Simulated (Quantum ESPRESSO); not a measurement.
# The band structure of PbSe

Clausthalite (PbSe), cubic, space group Fm3̄m (No. 225), a = 6.121 Å. These bands were computed with PBE in Quantum ESPRESSO (a plane-wave cutoff of 1415 eV). Dots are the computed points. Zero is the top of the valence band.

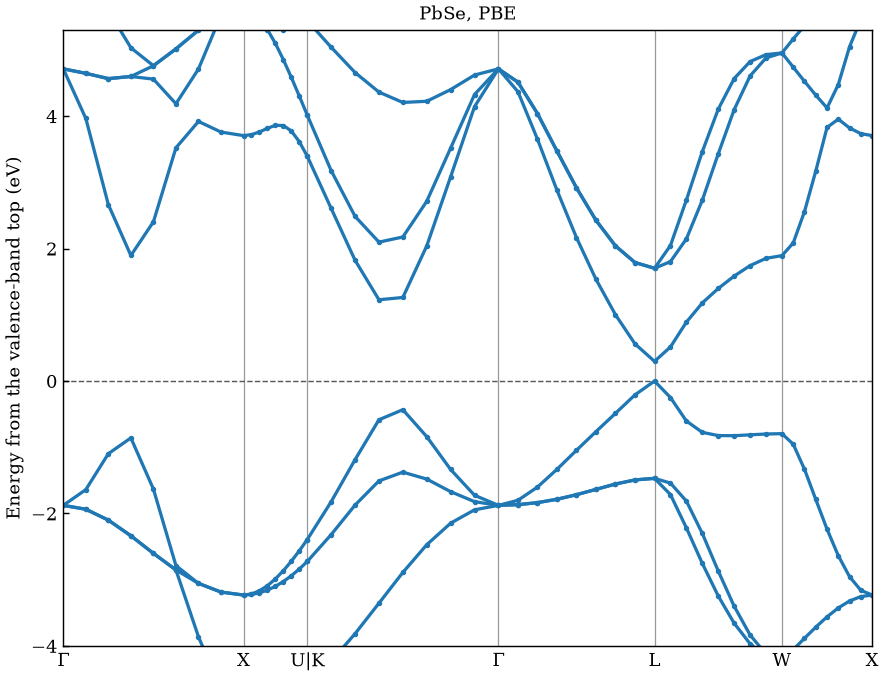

**Where on the path does the valence band peak?** At L.

**Where is the bottom of the conduction band?** At L.

**Is the gap on this path direct, and how large is it?** Direct, 0.30 eV.

No spin–orbit coupling is included, which for Pb changes the bands noticeably.

Measured cost of this study's runs, whether or not they are used above (Quantum ESPRESSO's pw.x, PBE, PbSe, 2 atoms, cutoff 104 Ry), all on 4 MPI ranks of Arm Neoverse V1, shared host:

| run | k-mesh | wall time |
| --- | --- | --- |
| SCF | 6×6×6 | 18 s |
| bands at fixed density | – | 12 s |

Each time is that of one step. Some steps read the files of earlier runs, which need not all be listed here.

[This study's Quantum ESPRESSO runs used version 7.5.]
